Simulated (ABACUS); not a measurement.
**Band-structure run of Si**

The run: band-structure run of Si (Fd-3m, 2 atoms in the cell). Method and program: Kohn-Sham DFT of a periodic cell, PBE, PseudoDojo NC SR 0.5 PBE standard, no spin polarisation (ABACUS 3.10.1).

The structure derives from a Materials Project entry. It belongs to a series of runs on one base structure; here: bands on the converged density.

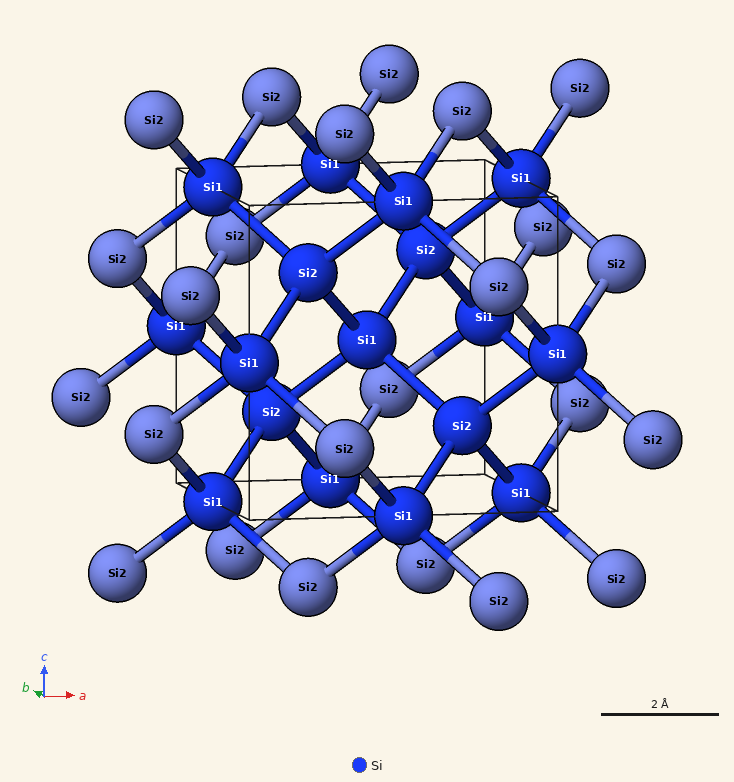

Fig. 1: The structure (ball-and-stick view of the cell 4 times as large as that of the calculation, set on its symmetry axes, seen slightly off an axis; neighbours outside the cell are drawn fainter; atoms are numbered from 1 in the order of the input).

## Input
```
INPUT_PARAMETERS
suffix              Si
calculation         nscf
basis_type          lcao
pseudo_dir          ./
orbital_dir         ./
symmetry            -1
dft_functional      pbe
ecutwfc             100.0
pseudo_rcut         10
nspin               1
nbands              14
ks_solver           genelpa
smearing_method     fd
smearing_sigma      0.00367493
scf_thr             1e-07
scf_nmax            100
mixing_type         broyden
mixing_beta         0.7
init_chg            file
out_band            1
```

## File STRU
```
ATOMIC_SPECIES
Si 28.0850 Si.upf

NUMERICAL_ORBITAL
Si_confined-atom_7au_2s2p1d.orb

LATTICE_CONSTANT
1.8897261246

LATTICE_VECTORS
-2.7218511865 0.0000000000 2.7218511865
0.0000000000 2.7218511865 2.7218511865
-2.7218511865 2.7218511865 0.0000000000

ATOMIC_POSITIONS
Direct

Si
0.0
2
0.5000000000 0.5000000000 0.5000000000 1 1 1
0.2500000000 0.2500000000 0.2500000000 1 1 1
```

## File KPT
```
K_POINTS
12
Line
0.00000000 0.00000000 0.00000000 10 // G
0.50000000 0.00000000 0.50000000 10 // X
0.50000000 0.25000000 0.75000000 10 // W
0.37500000 0.37500000 0.75000000 10 // K
0.00000000 0.00000000 0.00000000 10 // G
0.50000000 0.50000000 0.50000000 10 // L
0.62500000 0.25000000 0.62500000 10 // U
0.50000000 0.25000000 0.75000000 10 // W
0.50000000 0.50000000 0.50000000 10 // L
0.37500000 0.37500000 0.75000000 1 // K
0.62500000 0.25000000 0.62500000 10 // U
0.50000000 0.00000000 0.50000000 1 // X
```

Command:
```bash
OMP_NUM_THREADS=1 mpirun -np 4 abacus > log
```

## The program's output
```
ABACUS v3.10.1

               Atomic-orbital Based Ab-initio Computation at UStc

 ------------------------------------------------------------------------------------

 READING GENERAL INFORMATION
                           global_out_dir = OUT.Si/
                           global_in_card = INPUT
                               pseudo_dir = ./
                              orbital_dir = ./
                                    DSIZE = 4
                                    GSIZE = 1

 READING UNITCELL INFORMATION
                                    ntype = 1
                  lattice constant (Bohr) = 1.88973
              lattice constant (Angstrom) = 1

 READING ATOM TYPE 1
                               atom label = Si
                      L=0, number of zeta = 2
                      L=1, number of zeta = 2
                      L=2, number of zeta = 1
             number of atom for this type = 2

                        TOTAL ATOM NUMBER = 2
DIRECT COORDINATES
    atom                   x                   y                   z     mag                  vx                  vy                  vz
taud_Si1            0.5000000000        0.5000000000        0.5000000000  0.0000        0.0000000000        0.0000000000        0.0000000000
taud_Si2            0.2500000000        0.2500000000        0.2500000000  0.0000        0.0000000000        0.0000000000        0.0000000000

                          Volume (Bohr^3) = 272.157
                             Volume (A^3) = 40.3295

 Lattice vectors: (Cartesian coordinate: in unit of a_0)
             -2.72185                  +0            +2.72185
                   +0            +2.72185            +2.72185
             -2.72185            +2.72185                  +0
 Reciprocal vectors: (Cartesian coordinate: in unit of 2 pi/a_0)
            -0.183699           -0.183699           +0.183699
            +0.183699           +0.183699           +0.183699
            -0.183699           +0.183699           -0.183699
 The esolver type has been set to : ksdft_lcao

                PAO radial cut off (Bohr) = 10

 Read in pseudopotential file is Si.upf
                     pseudopotential type = NC
          exchange-correlation functional = PBE
                 nonlocal core correction = 1
                        valence electrons = 4
                                     lmax = 2
                           number of zeta = 2
                     number of projectors = 6
                           L of projector = 0
                           L of projector = 0
                           L of projector = 1
                           L of projector = 1
                           L of projector = 2
                           L of projector = 2
     initial pseudo atomic orbital number = 8

 SETUP THE ELECTRONS NUMBER
            electron number of element Si = 4
      total electron number of element Si = 8
            AUTOSET number of electrons:  = 8
                           occupied bands = 4
                                   NLOCAL = 26
                                   NBANDS = 14
                                   NBANDS = 14
                                   NLOCAL = 26

 SETUP THE PLANE WAVE BASIS
 energy cutoff for charge/potential (unit:Ry) = 400
            fft grid for charge/potential = [ 48, 48, 48 ]
                        fft grid division = [ 4, 4, 4 ]
        big fft grid for charge/potential = [ 12, 12, 12 ]
                                     nbxx = 432
                                     nrxx = 27648

 SETUP PLANE WAVES FOR CHARGE/POTENTIAL
                    number of plane waves = 36685
                         number of sticks = 1459

 PARALLEL PW FOR CHARGE/POTENTIAL
     PROC   COLUMNS(POT)             PW
        1            365           9172
        2            365           9172
        3            364           9170
        4            365           9171
 --------------- sum -------------------
        4           1459          36685
                            number of |g| = 358
                                  max |g| = 36.1748
                                  min |g| = 0

----------- Double Check Mixing Parameters Begin ------------
mixing_type: broyden
mixing_beta: 0.7
mixing_gg0: 1
mixing_gg0_min: 0.1
mixing_ndim: 8
----------- Double Check Mixing Parameters End ------------

 SETUP K-POINTS
                                    nspin = 1
                                   nkstot = 102
K-POINTS DIRECT COORDINATES
 KPOINTS    DIRECT_X    DIRECT_Y    DIRECT_Z  WEIGHT
       1  0.00000000  0.00000000  0.00000000  1.0000
       2  0.05000000  0.00000000  0.05000000  1.0000
       3  0.10000000  0.00000000  0.10000000  1.0000
       4  0.15000000  0.00000000  0.15000000  1.0000
       5  0.20000000  0.00000000  0.20000000  1.0000
       6  0.25000000  0.00000000  0.25000000  1.0000
       7  0.30000000  0.00000000  0.30000000  1.0000
       8  0.35000000  0.00000000  0.35000000  1.0000
       9  0.40000000  0.00000000  0.40000000  1.0000
      10  0.45000000  0.00000000  0.45000000  1.0000
      11  0.50000000  0.00000000  0.50000000  1.0000
      12  0.50000000  0.02500000  0.52500000  1.0000
      13  0.50000000  0.05000000  0.55000000  1.0000
      14  0.50000000  0.07500000  0.57500000  1.0000
      15  0.50000000  0.10000000  0.60000000  1.0000
      16  0.50000000  0.12500000  0.62500000  1.0000
      17  0.50000000  0.15000000  0.65000000  1.0000
      18  0.50000000  0.17500000  0.67500000  1.0000
      19  0.50000000  0.20000000  0.70000000  1.0000
      20  0.50000000  0.22500000  0.72500000  1.0000
      21  0.50000000  0.25000000  0.75000000  1.0000
      22  0.48750000  0.26250000  0.75000000  1.0000
      23  0.47500000  0.27500000  0.75000000  1.0000
      24  0.46250000  0.28750000  0.75000000  1.0000
      25  0.45000000  0.30000000  0.75000000  1.0000
      26  0.43750000  0.31250000  0.75000000  1.0000
      27  0.42500000  0.32500000  0.75000000  1.0000
      28  0.41250000  0.33750000  0.75000000  1.0000
      29  0.40000000  0.35000000  0.75000000  1.0000
      30  0.38750000  0.36250000  0.75000000  1.0000
[... 72 further k points ...]

           k-point number in this process = 102
       minimum distributed K point number = 102

[... K-POINTS CARTESIAN COORDINATES: 102 rows ...]

[... K-POINTS DIRECT COORDINATES: 102 rows ...]

 SETUP PLANE WAVES FOR WAVE FUNCTIONS
     energy cutoff for wavefunc (unit:Ry) = 100
              fft grid for wave functions = [ 48, 48, 48 ]
                    number of plane waves = 5601
                         number of sticks = 421

 PARALLEL PW FOR WAVE FUNCTIONS
     PROC   COLUMNS(POT)             PW
        1            105           1400
        2            106           1402
        3            105           1399
        4            105           1400
 --------------- sum -------------------
        4            421           5601

 SET NONLOCAL PSEUDOPOTENTIAL PROJECTORS
 max number of nonlocal projetors among all species is 6

 -------------------------------------------
 NONSELF-CONSISTENT
 -------------------------------------------

 SETUP SEARCHING RADIUS FOR PROGRAM TO SEARCH ADJACENT ATOMS
                  longest orb rcut (Bohr) = 7
   longest nonlocal projector rcut (Bohr) = 1.94
                     search radius (Bohr) = 17.9
              searching radius is (Bohr)) = 17.9
         searching radius unit is (Bohr)) = 1.89
                         PeriodicBoundary = 1
                        Radius(unit:lat0) = 9.46
                                   glayer = [ 5, 5, 5 ]
                             glayer_minus = [ 4, 4, 4 ]

Find the coordinate range of the input atom(unit:lat0).
                                  min_tau = [ -24.5, -20.4, -20.4 ]
                                  max_tau = [ 20.4, 24.5, 24.5 ]
                                BoxNumber = [ 9, 9, 9 ]

 SETUP EXTENDED REAL SPACE GRID FOR GRID INTEGRATION
                          real space grid = [ 48, 48, 48 ]
                 big cell numbers in grid = [ 12, 12, 12 ]
             meshcell numbers in big cell = [ 4, 4, 4 ]
                        extended fft grid = [ 15, 15, 15 ]
                dimension of extened grid = [ 43, 43, 43 ]
                            UnitCellTotal = 125
              Atom number in sub-FFT-grid = 2
    Local orbitals number in sub-FFT-grid = 26
                                ParaV.nnr = 12427
                                 init_chg = file
 try to read charge from file
 Read in the charge density: OUT.Si//Si-CHARGE-DENSITY.restart

 LCAO ALGORITHM --------------- ION=   1  ELEC=   1--------------------------------
[... levels at 102 k points of this process ...]

 Density error is 0.00000000000
----------------------------------------------------------
     Energy           Rydberg                 eV
----------------------------------------------------------
 E_KohnSham     -16.9248502211       -230.2744008035
 E_KS(sigma->0) -16.9248466373       -230.2743520440
 E_Harris       -16.9248502211       -230.2744008035
 E_band         0.6426362990         8.7435154076
 E_one_elec     4.9144032485         66.8638864498
 E_Hartree      1.0903212506         14.8345816582
 E_xc           -6.1729085325        -83.9867292753
 E_Ewald        -16.7566590201       -227.9860421171
 E_entropy(-TS) -0.0000071675        -0.0000975191
 E_descf        0.0000000000         0.0000000000
 E_exx          0.0000000000         0.0000000000
 E_Fermi        0.4789175170         6.5160071036
----------------------------------------------------------

 charge density convergence is achieved
 final etot is -230.27440080 eV
 EFERMI = 6.5160071036 eV

 STATE ENERGY(eV) AND OCCUPATIONS    NSPIN == 1
 1/102 kpoint (Cartesian) = 0.0000 0.0000 0.0000 (1160 pws)
       1       -5.69707      0.0196078
       2        6.16093      0.0195917
       3        6.16093      0.0195917
       4        6.16093      0.0195917
       5        8.73337    1.07818e-21
       6        8.73337    1.07818e-21
       7        8.73337    1.07818e-21
       8        9.62454    1.95888e-29
       9        13.8876    1.83319e-66
      10        13.8876    1.83319e-66
      11        15.1119    4.25951e-77
      12        18.1835        0.00000
      13        18.1835        0.00000
      14        18.1835        0.00000

 2/102 kpoint (Cartesian) = -0.018370 0.0000 0.0000 (1151 pws)
       1       -5.65425      0.0196078
       2        5.87917      0.0196078
       3        5.98674      0.0196073
       4        5.98674      0.0196073
       5        8.63484    7.73469e-21
       6        8.96420    1.06584e-23
       7        8.96420    1.06584e-23
       8        9.89817    8.22809e-32
       9        13.5842    7.91678e-64
      10        13.9364    6.90707e-67
      11        15.2930    1.13887e-78
      12        18.2972        0.00000
      13        18.2972        0.00000
      14        18.5869        0.00000

 3/102 kpoint (Cartesian) = -0.036740 0.0000 0.0000 (1154 pws)
       1       -5.52599      0.0196078
       2        5.21468      0.0196078
       3        5.58936      0.0196078
       4        5.58936      0.0196078
       5        8.37470    1.40603e-18
       6        9.52996    1.29880e-28
       7        9.52996    1.29880e-28
       8        10.4767    7.76042e-37
       9        12.9840    1.29406e-58
      10        14.0830    3.68430e-68
      11        15.7989    4.59771e-83
      12        18.6296        0.00000
      13        18.6296        0.00000
      14        19.5818        0.00000

 4/102 kpoint (Cartesian) = -0.055110 0.0000 0.0000 (1158 pws)
       1       -5.31286      0.0196078
       2        4.39382      0.0196078
       3        5.13007      0.0196078
       4        5.13007      0.0196078
       5        8.02823    1.43697e-15
       6        10.2652    5.34118e-35
       7        10.2652    5.34118e-35
       8        10.7933    1.38148e-39
       9        12.7451    1.53919e-56
      10        14.3277    2.75879e-70
      11        16.5476        0.00000
      12        19.1291        0.00000
      13        19.1291        0.00000
      14        20.8656        0.00000

 5/102 kpoint (Cartesian) = -0.073479 0.0000 0.0000 (1147 pws)
       1       -5.01584      0.0196078
       2        3.51889      0.0196078
       3        4.68468      0.0196078
       4        4.68468      0.0196078
       5        7.66521    2.04455e-12
       6        10.3989    3.68184e-36
       7        11.0885    3.77112e-42
       8        11.0885    3.77112e-42
       9        13.3202    1.55677e-61
      10        14.6713    2.85779e-73
      11        17.4550        0.00000
      12        19.6605        0.00000
      13        19.6605        0.00000
      14        22.1488        0.00000

 6/102 kpoint (Cartesian) = -0.091849 0.0000 0.0000 (1145 pws)
       1       -4.63647      0.0196078
       2        2.62953      0.0196078
       3        4.28508      0.0196078
       4        4.28508      0.0196078
       5        7.33457    1.52227e-09
       6        9.68977    5.31406e-30
       7        11.9632    9.51977e-50
       8        11.9632    9.51977e-50
       9        14.2555    1.16868e-69
      10        15.1150    4.00784e-77
      11        18.4406        0.00000
      12        20.0391        0.00000
      13        20.0391        0.00000
      14        23.2658        0.00000

[... levels at 96 further k points ...]

 --------------------------------------------
 !FINAL_ETOT_IS -230.2744008035292 eV
 --------------------------------------------

 Output bands in file: OUT.Si/BANDS_1.dat
```

## Standard output
```
ABACUS v3.10.1

               Atomic-orbital Based Ab-initio Computation at UStc

 UNIFORM GRID DIM        : 48 * 48 * 48
 UNIFORM GRID DIM(BIG)   : 12 * 12 * 12
 ---------------------------------------------------------
 ---------------------------------------------------------
 SPIN    KPOINTS         PROCESSORS  THREADS     NBASE
 1       102             4           4           26
 ---------------------------------------------------------
 Use Systematically Improvable Atomic bases
 ---------------------------------------------------------
 ELEMENT ORBITALS        NBASE       NATOM       XC
 Si      2s2p1d-7au      13          2
 ---------------------------------------------------------
 Initial plane wave basis and FFT box
 ---------------------------------------------------------
 -------------------------------------------
 NONSELF-CONSISTENT :
 -------------------------------------------
 START CHARGE      : file
 ITER       ETOT/eV          EDIFF/eV         DRHO     TIME/s
 GE1     -2.30274401e+02   0.00000000e+00   0.0000e+00   0.16
```

## Summary

```csv
quantity,value
outcome,converged
space group (tolerance 0.01 Å),Fd-3m (227)
electrons treated,8
Fermi energy of the self-consistent step,6.466 eV
gap on the band path,0.64 eV
hardware,"4 threads of AMD EPYC (Zen 4), 16 GiB of memory available, shared host"
peak memory,0.36 GiB
```

## Remarks

Points of doubt noted for this run: home made orbitals.
